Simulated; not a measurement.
# Which axis? Three views of Li₃PS₄

Li₃PS₄, orthorhombic, space group Pnma (No. 62), with a = 13.018 Å, b = 7.976 Å and c = 6.080 Å. Cell and atoms were relaxed with PBEsol.

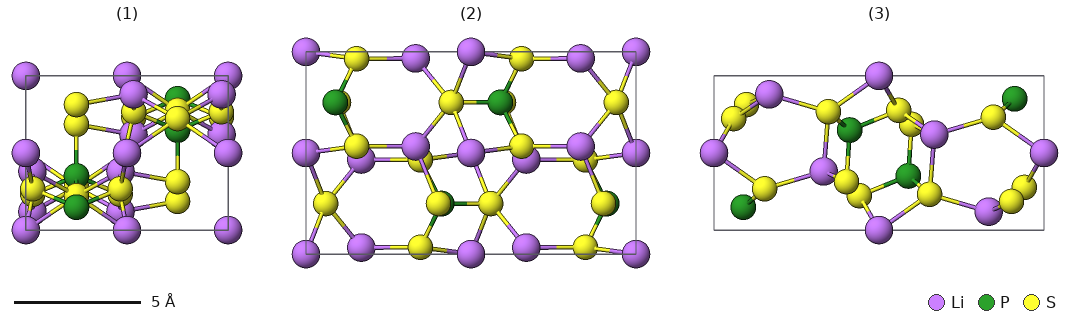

## Read from the plot

1. Panel (1) looks down which axis?
2. Panel (2) looks down which axis?
3. Panel (3) looks down which axis?

## Answers

1. Down a: its outline is spanned by b and c (7.98 by 6.08 Å), which the scale bar confirms.
2. Down c: its outline is spanned by a and b (13.02 by 7.98 Å), which the scale bar confirms.
3. Down b: its outline is spanned by a and c (13.02 by 6.08 Å), which the scale bar confirms.

Atoms that lie behind one another merge in such a view: the 40 balls drawn show at 37 places down a, 24 places down b and 37 places down c.

Measured cost: 87 s on 4 threads of Intel Xeon Gold 6455B (Sapphire Rapids), shared host (cell relaxation, PBEsol, Li3PS4, 32 atoms, k-mesh 2×4×5, cutoff 420 eV).
